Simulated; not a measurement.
## Single-point calculation, with input and output: Rh12C

The run: single-point calculation of Rh12C (slab, 13 atoms in the cell). Method and program: DFT, PBE, plane waves, PAW, PAW set soft_1, no spin polarisation.

The structure derives from an entry of the Crystallography Open Database.

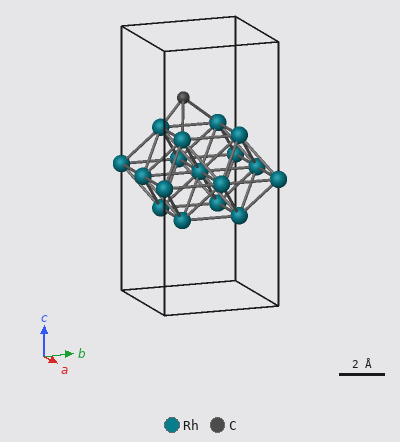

*The structure as given in the input (ball-and-stick view of the cell of the calculation, with the vacuum cut short, seen slightly off an axis). An atom can appear more than once, as a periodic image.*

Near neighbours in the periodic cell (some may lie outside the picture): Rh has 8 Rh at 2.65 to 2.71 Å; Rh has 12 Rh at 2.65 to 2.71 Å; Rh has 1 C at 1.70 to 2.79 Å and 8 Rh at 2.65 to 2.71 Å; C has 3 Rh at 1.70 to 2.79 Å.

### Input
```yaml
crystal:
  lattice:
    - [5.4165863251, 0.0, 0.0]
    - [0.0, 5.4165863251, 0.0]
    - [0.0, 0.0, 19.173739469]
  atoms:
    - { symbol: Rh, position: [0.25, 0.25, 0.2086186686] }
    - { symbol: Rh, position: [0.25, 0.75, 0.2086186686] }
    - { symbol: Rh, position: [0.75, 0.25, 0.2086186686] }
    - { symbol: Rh, position: [0.75, 0.75, 0.2086186686] }
    - { symbol: Rh, position: [0.0, 0.0, 0.3044995961] }
    - { symbol: Rh, position: [0.0, 0.5, 0.3044995961] }
    - { symbol: Rh, position: [0.5, 0.0, 0.3044995961] }
    - { symbol: Rh, position: [0.5, 0.5, 0.3044995961] }
    - { symbol: Rh, position: [0.25, 0.25, 0.4002213278] }
    - { symbol: Rh, position: [0.25, 0.75, 0.4002213278] }
    - { symbol: Rh, position: [0.75, 0.25, 0.4002213278] }
    - { symbol: Rh, position: [0.75, 0.75, 0.4002213278] }
    - { symbol: C, position: [0.3333333333, 0.4166666667, 0.471886614] }
  symmetry: { detect: false }
kpoints:
  mp_grid: { grid: [5, 5, 1] }
hamiltonian:
  xc: pbe
  pseudopotentials: { kind: paw, paw: { folder: soft_1 } }
scf:
  occupations: { method: gaussian, width: 0.1 }
output:
  forces: true
  eigenvalues: true
efield:
  axis: 3
  dipole_correction: true
  ramp_width: 0.04
accuracy: low
```

Run on 4 threads of Arm Neoverse N1, 98 GiB of memory available, shared host.

Command:
```bash
dft run input.yaml --threads 4 --pin off --max-ram 12288MiB --backend cpu --events-out ev --progress --plain --runs-dir out
```

### What the program printed
```
Engine: dft, aarch64-unknown-linux-gnu
Pseudopotentials: kind: paw
Pseudopotential: Rh, paw, valence charge 17, recommended cutoff 420 eV (normal), [file]
Pseudopotential: C, paw, valence charge 4, recommended cutoff 420 eV (normal), [file]
Functional definition: PBE
  parameter kappa = 0.804
  parameter beta = 0.06672455060314922
  exchange = pbe_x(kappa = kappa, mu = beta*pi^2/3)
  correlation = pbe_c(beta = beta)
Crystal: 13 atoms, lattice volume = 562.546 Å³
Basis set: ecut = 420 eV, 10949 PW (Γ), exchange–correlation on 80×80×270 points (8 copies of the dense FFT grid, shifted against one another)
Bands: 125, of which v1, the nominal top of the filled ones, is band 104 counted from 1 (103 counted from 0)
Symmetry: 1 space group operations
k-points: 13 of 25 (time reversal used)
Non-local potential: Rh, projectors of the file, l = 0: 3, l = 1: 2, l = 2: 2, l = 3: 1
Non-local potential: C, projectors of the file, l = 0: 2, l = 1: 2, l = 2: 1
PAW form: soft (Blöchl's): semilocal exchange-correlation on the pseudo side does not see the compensation charge
PAW one-centre angular grid: Rh, 590 points (default); XC on 64 Gauss nodes
PAW one-centre angular grid: C, 110 points (default); XC on 64 Gauss nodes
Initial density: superposition of atomic densities (neutral atoms: chi_scale 0, normalization atom)
Initial wavefunctions: pseudopotential atomic-orbital guess
Functional: x = pbe(κ = 0.804, μ = 0.2195149727645171), c = pbe(β = 0.06672455060314922)
SCF iter   1: F=—  HF=-77081.928384 eV  |F-HF|=—  |Δ(HF+E_count)|=         —  Δρ=6.21e-2  dr2=2.65e1  ethr=3.10e-3  p=-0.000 e·Å  D=-5.63e-5 V/Å  ΔV_dip=0.00 eV  dr2_dipole=9.76e-1  V_vac-E_F(+/−)=5.82/5.82 eV  ⟨swp⟩=9.4  Hψ=7223  notcnv=0  defer=7
efield: sawtooth ramp at fractional position 0.8203 (placed from the atoms, in the widest stretch of the axis that holds none; the zero of the levels goes with the place), width 0.0400; the density the first Hamiltonian is built on has a dipole p = -0.000 e·Å; the dipole correction subtracts the counter field D = -5.63e-5 V/Å, which shifts the + side's vacuum level by +0.00 eV against the − side's; the planar-averaged density in the ramp window peaks in size at 4.8e-5 e/Å³
preconditioner: auto → LDOS  [metal: Δε(μ)=0.045 eV  Ē_g=5.332 eV  σ=0.100 eV  W_gap=0.25  n_scr=102 (ndim 8)  ℏωp=16.6 eV  f_vac=0.604  D(μ)=14.27/eV (n_scr^D=92)  β→1.0]
SCF iter   2: F=—  HF=-77085.857009 eV  |F-HF|=—  |Δ(HF+E_count)|=    3.93e0  Δρ=7.55e-2  dr2=3.62e1  ethr=3.10e-3  p=-0.112 e·Å  D=-3.61e-2 V/Å  ΔV_dip=0.69 eV  dr2_dipole=9.14e-2  V_vac-E_F(+/−)=5.67/4.98 eV  ⟨swp⟩=3.9  Hψ=4301  notcnv=0  defer=117
SCF iter   3: F=—  HF=-77076.088345 eV  |F-HF|=—  |Δ(HF+E_count)|=    9.77e0  Δρ=1.62e-2  dr2=1.50e0  ethr=3.10e-3  p=-0.074 e·Å  D=-2.37e-2 V/Å  ΔV_dip=0.45 eV  dr2_dipole=2.01e-4  V_vac-E_F(+/−)=5.68/5.22 eV  ⟨swp⟩=2.8  Hψ=3576  notcnv=0  defer=107
SCF iter   4: F=—  HF=-77075.698954 eV  |F-HF|=—  |Δ(HF+E_count)|=   3.89e-1  Δρ=2.81e-3  dr2=7.44e-2  ethr=7.20e-4  p=-0.081 e·Å  D=-2.61e-2 V/Å  ΔV_dip=0.50 eV  dr2_dipole=9.36e-3  V_vac-E_F(+/−)=5.62/5.12 eV  ⟨swp⟩=2.5  Hψ=3080  notcnv=0  defer=107
SCF iter   5: F=—  HF=-77075.689925 eV  |F-HF|=—  |Δ(HF+E_count)|=   9.03e-3  Δρ=9.90e-4  dr2=1.06e-2  ethr=3.58e-5  p=-0.088 e·Å  D=-2.82e-2 V/Å  ΔV_dip=0.54 eV  dr2_dipole=5.88e-6  V_vac-E_F(+/−)=5.59/5.05 eV  ⟨swp⟩=2.3  Hψ=2725  notcnv=0  defer=107
SCF iter   6: F=—  HF=-77075.689442 eV  |F-HF|=—  |Δ(HF+E_count)|=   4.83e-4  Δρ=3.10e-4  dr2=1.20e-3  ethr=5.08e-6  p=-0.089 e·Å  D=-2.86e-2 V/Å  ΔV_dip=0.55 eV  dr2_dipole=6.16e-6  V_vac-E_F(+/−)=5.56/5.02 eV  ⟨swp⟩=2.2  Hψ=2249  notcnv=0  defer=107
SCF iter   7: F=—  HF=-77075.689520 eV  |F-HF|=—  |Δ(HF+E_count)|=   7.77e-5  Δρ=1.59e-4  dr2=4.18e-4  ethr=5.76e-7  p=-0.092 e·Å  D=-2.95e-2 V/Å  ΔV_dip=0.57 eV  dr2_dipole=3.80e-5  V_vac-E_F(+/−)=5.55/4.99 eV  ⟨swp⟩=3.0  Hψ=2707  notcnv=0  defer=107
SCF iter   8: F=—  HF=-77075.689488 eV  |F-HF|=—  |Δ(HF+E_count)|=   3.23e-5  Δρ=5.03e-5  dr2=2.90e-5  ethr=2.01e-7  p=-0.093 e·Å  D=-2.99e-2 V/Å  ΔV_dip=0.57 eV  dr2_dipole=1.44e-6  V_vac-E_F(+/−)=5.55/4.98 eV  ⟨swp⟩=2.6  Hψ=2379  notcnv=0  defer=107
SCF iter   9: F=—  HF=-77075.689342 eV  |F-HF|=—  |Δ(HF+E_count)|=   1.45e-4  Δρ=2.28e-5  dr2=4.91e-6  ethr=1.39e-8  p=-0.094 e·Å  D=-3.01e-2 V/Å  ΔV_dip=0.58 eV  dr2_dipole=1.34e-7  V_vac-E_F(+/−)=5.55/4.97 eV  ⟨swp⟩=2.5  Hψ=2556  notcnv=0  defer=107
SCF iter  10: F=—  HF=-77075.689345 eV  |F-HF|=—  |Δ(HF+E_count)|=   3.08e-6  Δρ=9.12e-6  dr2=5.86e-7  ethr=2.36e-9  p=-0.094 e·Å  D=-3.02e-2 V/Å  ΔV_dip=0.58 eV  dr2_dipole=5.78e-8  V_vac-E_F(+/−)=5.55/4.97 eV  ⟨swp⟩=2.4  Hψ=2257  notcnv=0  defer=107
SCF iter  11: F=—  HF=-77075.689346 eV  |F-HF|=—  |Δ(HF+E_count)|=   8.99e-7  Δρ=3.19e-6  dr2=1.04e-7  ethr=4.81e-11  p=-0.094 e·Å  D=-3.03e-2 V/Å  ΔV_dip=0.58 eV  dr2_dipole=2.27e-10  V_vac-E_F(+/−)=5.55/4.97 eV  ⟨swp⟩=16.8  Hψ=7873  notcnv=0
SCF iter  12: F=-77075.689347 eV  HF=-77075.689346 eV  |F-HF|=8.83e-8  |Δ(HF+E_count)|=   7.20e-8  Δρ=1.34e-6  dr2=1.29e-8  ethr=4.81e-11  p=-0.094 e·Å  D=-3.03e-2 V/Å  ΔV_dip=0.58 eV  dr2_dipole=2.95e-10  V_vac-E_F(+/−)=5.55/4.97 eV  ⟨swp⟩=6.7  Hψ=5403  notcnv=0
SCF 1 converged in 12 iterations: F = -77075.689347 eV  dr2 = 1.29e-8
  greatest PAW one-centre occupation: 1.000 electrons in one spin orbital (limit 2), on the Rh atom at site 8 (counted from 0), in its partial waves of l = 0
```

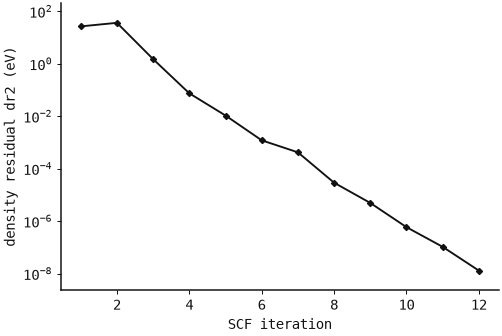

*Convergence of the self-consistent field: density residual dr2 against the SCF iteration.*

The residual falls almost steadily, with no more than small rises.

```
SCF converged after 12 iterations
Free energy (F): -77075.689347 eV
Harris-Foulkes:  -77075.689346 eV  (|F-HF|=8.83e-8)
Internal energy: -77075.601172 eV  (E = F + TS)
E sigma→0 (E₀):  -77075.645259 eV
Entropy (-TS):   -0.088174 eV (-6.783 meV/atom)
Fermi energy:    3.056475 eV
Dipole field:    D = -0.030314 V/Å  (p = -0.094242 e·Å, saw-weighted, corrected)
Work function:   Φ+ = 5.5504 eV   Φ− = 4.9693 eV
Levels:          The Fermi level and band energies are counted from a zero that moves with the ramp; work functions are not
--- Per-component energies (eV) ---
  E_band       = -4906.217243
  E_kinetic    = 6513.864749
  E_local      = -235104.128148  (includes V_loc(G=0)·N_el)
  E_nonlocal   = 3617.724290
  E_hartree    = 113313.049799
  E_xc         = -2453.597252
  E_vxc        = -3075.879213  (∫ρ·V_xc dr)
  E_paw        = -43343.394436  (= ΣΔE_a)
  E_vpaw       = -3479.969268  (= ΣTr[D̂ρ^β])
  E_aug_tail   = 0.000836  (compensation charges beyond the density's cutoff)
  E_efield     = 0.001428  (sawtooth field / dipole correction)
  E_vefield    = -3.936719  (∫n·V_field dr)
  E_ewald      = 80380.877562
  E_smearing   = -0.088174  (= −TS)
  E_closure    = -0.000000  (closes the sum)
  Σ components = -77075.689347   (vs F -77075.689347, Δ=0.00e0)
--- Forces (eV/Å), atoms counted from 1 ---
  atom   1  Rh    -0.01191814    -0.03762653     0.11143580
  atom   2  Rh     0.00016344    -0.02179318     0.04537196
  atom   3  Rh    -0.02174118     0.03798352     0.03096065
  atom   4  Rh    -0.03410061    -0.08305031    -0.14805569
  atom   5  Rh    -0.29881631    -0.23046969    -0.47025557
  atom   6  Rh    -0.25671115    -0.07572941    -0.42931715
  atom   7  Rh    -0.00345323    -0.11168312    -0.23832800
  atom   8  Rh     0.26473447     0.08358542    -0.52344083
  atom   9  Rh    -0.36301711    -0.70487999     0.29204816
  atom  10  Rh     0.21696877    -0.48722420     1.07705618
  atom  11  Rh    -0.07719773     0.03187647     0.24009578
  atom  12  Rh     0.00072892     0.05803030     0.01234505
  atom  13  C      0.58436387     1.54098865    -0.00003294
  max |Σ_I F_I| component: 1.17e-4 eV/Å
--- Band table (eV; the first three rows and the last of 13) ---
  k-point 0: bands = ["-76.1535", "-75.8015", "-75.7664", "-75.7531", "-75.6996", "-75.2450", "-75.1220", "-75.1126", "-75.0851", "-75.0785", "-75.0742", "-75.0362", "-44.6957", "-43.9680", "-43.9385", "-43.9030", "-43.8613", "-43.8289", "-43.8180", "-43.7021", "-43.6544", "-43.6390", "-43.5840", "-43.5133", "-43.5044", "-43.4533", "-43.4363", "-43.2664", "-43.2191", "-43.1717", "-43.1507", "-43.1442", "-43.1387", "-43.1217", "-43.0080", "-42.9638", "-42.9538", "-42.9079", "-42.8963", "-42.8857", "-42.8666", "-42.8602", "-42.8515", "-42.8456", "-42.8406", "-42.8358", "-42.8182", "-42.8145", "-7.3119", "-3.6983", "-2.9044", "-2.7144", "-2.5996", "-2.4285", "-2.3578", "-2.3239", "-2.2682", "-2.2124", "-2.1343", "-2.1079", "-1.8752", "-1.4342", "-1.3526", "-0.8244", "-0.7244", "-0.5939", "-0.4717", "-0.3674", "-0.1293", "-0.1264", "-0.0230", "0.0774", "0.0977", "0.2757", "0.2932", "0.3375", "0.3922", "0.4573", "0.4831", "0.5245", "0.5401", "0.5994", "1.1826", "1.2774", "1.4702", "1.6631", "1.7177", "1.7925", "2.1394", "2.1651", "2.2306", "2.2574", "2.4419", "2.4775", "2.5940", "2.7739", "2.8519", "3.0134", "3.0698", "3.1551", "3.2958", "3.3463", "3.3973", "3.4538", "3.5297", "3.6594", "3.6769", "3.7006", "3.8387", "3.9126", "4.0238", "4.0838", "4.2442", "4.4901", "5.1749", "5.3040", "5.5797", "5.7746", "6.0055", "6.0771", "6.3487", "7.2973", "8.0059", "8.0493", "8.2091"]
  k-point 1: bands = ["-76.1534", "-75.7984", "-75.7675", "-75.7534", "-75.7014", "-75.2451", "-75.1194", "-75.1101", "-75.0874", "-75.0769", "-75.0763", "-75.0387", "-44.6927", "-43.9561", "-43.9240", "-43.8813", "-43.8555", "-43.8119", "-43.8029", "-43.7005", "-43.6554", "-43.6417", "-43.5929", "-43.5423", "-43.5097", "-43.4838", "-43.4454", "-43.2555", "-43.1902", "-43.1698", "-43.1501", "-43.1401", "-43.1205", "-43.1076", "-43.0058", "-42.9603", "-42.9515", "-42.9117", "-42.8980", "-42.8942", "-42.8814", "-42.8750", "-42.8668", "-42.8560", "-42.8474", "-42.8409", "-42.8322", "-42.8175", "-7.2773", "-3.4876", "-2.7470", "-2.6044", "-2.4246", "-2.3565", "-2.2668", "-2.1525", "-2.1408", "-2.1087", "-2.0462", "-1.9935", "-1.7239", "-1.3335", "-1.2391", "-1.0019", "-0.7264", "-0.6143", "-0.5474", "-0.3907", "-0.2602", "-0.2123", "-0.1532", "-0.0429", "0.0840", "0.2190", "0.3203", "0.3878", "0.4309", "0.4776", "0.5136", "0.5835", "0.5896", "0.8156", "0.9347", "1.2672", "1.3346", "1.6522", "1.7755", "1.8513", "1.9120", "1.9795", "2.1629", "2.2251", "2.3756", "2.4825", "2.5245", "2.5972", "2.6865", "2.7304", "2.8927", "2.9300", "2.9726", "3.1018", "3.2160", "3.3246", "3.4240", "3.4589", "3.5439", "3.5547", "3.5799", "3.7521", "3.7862", "3.9556", "4.1341", "4.4351", "4.5431", "5.3334", "5.8882", "6.0727", "6.3278", "6.6982", "7.1867", "7.4430", "8.0085", "8.2091", "8.4378"]
  k-point 2: bands = ["-76.1531", "-75.7914", "-75.7725", "-75.7524", "-75.7046", "-75.2453", "-75.1138", "-75.1049", "-75.0926", "-75.0823", "-75.0717", "-75.0435", "-44.6880", "-43.9395", "-43.9041", "-43.8562", "-43.8295", "-43.7718", "-43.7290", "-43.7057", "-43.6662", "-43.6510", "-43.6316", "-43.6064", "-43.5534", "-43.5023", "-43.4513", "-43.2412", "-43.1900", "-43.1540", "-43.1390", "-43.0933", "-43.0598", "-43.0485", "-43.0020", "-42.9775", "-42.9746", "-42.9533", "-42.9398", "-42.9354", "-42.8976", "-42.8957", "-42.8755", "-42.8631", "-42.8581", "-42.8394", "-42.8371", "-42.8199", "-7.2208", "-3.0003", "-2.6232", "-2.3644", "-2.1870", "-2.0314", "-1.9678", "-1.9259", "-1.8953", "-1.8251", "-1.6734", "-1.6472", "-1.5947", "-1.5500", "-1.3162", "-1.2370", "-1.0221", "-0.8259", "-0.6513", "-0.6081", "-0.4583", "-0.3397", "0.0228", "0.0801", "0.1798", "0.3410", "0.4490", "0.5358", "0.5783", "0.6015", "0.6972", "0.7275", "0.7823", "0.9781", "0.9970", "1.1517", "1.2420", "1.2687", "1.3178", "1.4616", "1.6306", "1.7287", "1.8919", "2.0342", "2.0815", "2.1334", "2.1741", "2.2079", "2.3145", "2.4377", "2.5121", "2.5471", "2.5971", "2.7977", "2.8902", "2.9873", "3.0858", "3.2100", "3.2887", "3.3697", "3.4476", "3.6109", "3.7188", "3.8287", "3.8510", "4.6051", "4.8335", "5.6842", "6.3958", "6.8056", "6.9267", "7.1111", "7.4224", "7.7834", "8.0699", "8.3283", "8.9123"]
  k-point 12: bands = ["-76.1531", "-75.7889", "-75.7685", "-75.7574", "-75.7062", "-75.2434", "-75.1129", "-75.1116", "-75.0835", "-75.0808", "-75.0774", "-75.0447", "-44.6899", "-43.9107", "-43.8983", "-43.8240", "-43.8091", "-43.7712", "-43.7336", "-43.6923", "-43.6680", "-43.6522", "-43.6411", "-43.5991", "-43.5639", "-43.5268", "-43.4953", "-43.1857", "-43.1550", "-43.1504", "-43.1329", "-43.1106", "-43.0640", "-43.0434", "-43.0094", "-42.9979", "-42.9798", "-42.9572", "-42.9381", "-42.9360", "-42.9004", "-42.8919", "-42.8798", "-42.8708", "-42.8668", "-42.8601", "-42.8536", "-42.8290", "-7.2488", "-2.7087", "-2.4680", "-2.2797", "-2.0812", "-1.8848", "-1.8248", "-1.7854", "-1.7220", "-1.6857", "-1.5599", "-1.5293", "-1.4841", "-1.3405", "-1.2469", "-1.0639", "-0.9471", "-0.7775", "-0.7069", "-0.5965", "-0.4664", "-0.3293", "-0.1394", "0.0623", "0.1576", "0.2653", "0.3442", "0.3918", "0.4607", "0.5245", "0.5480", "0.7469", "0.8065", "0.8943", "1.0353", "1.1479", "1.1745", "1.2500", "1.3753", "1.4887", "1.5479", "1.6378", "1.7569", "1.8493", "1.9258", "1.9948", "2.0771", "2.1832", "2.2319", "2.3070", "2.3881", "2.5600", "2.6166", "2.6742", "2.7710", "2.8264", "3.0127", "3.0949", "3.2046", "3.2960", "3.4640", "3.5816", "3.6911", "3.7601", "3.9794", "4.2075", "4.5274", "5.1325", "5.3813", "5.9585", "6.3512", "7.0599", "7.4794", "8.1862", "8.3408", "9.0519", "9.2634"]
```

### Key numbers

| quantity | value |
| --- | --- |
| outcome | converged |
| electrons treated | 208 |
| free energy | −77075.6893 eV |
| Fermi energy | 3.056 eV |
| gap on the k-point mesh | none (metallic) |
| largest force (length of the vector) | 1.648 eV/Å |
| wall time | 57 s (CPU time 3.7 min) |
| peak memory | 1.8 GiB |

### Remarks

Settings noted for this run: accuracy set to low; crystal.symmetry set to {"detect": false}; basis.ecutwfc removed. These settings are looser than, or depart from, a standard set-up, so the numbers are not reference values for this system. The input asks for low accuracy.
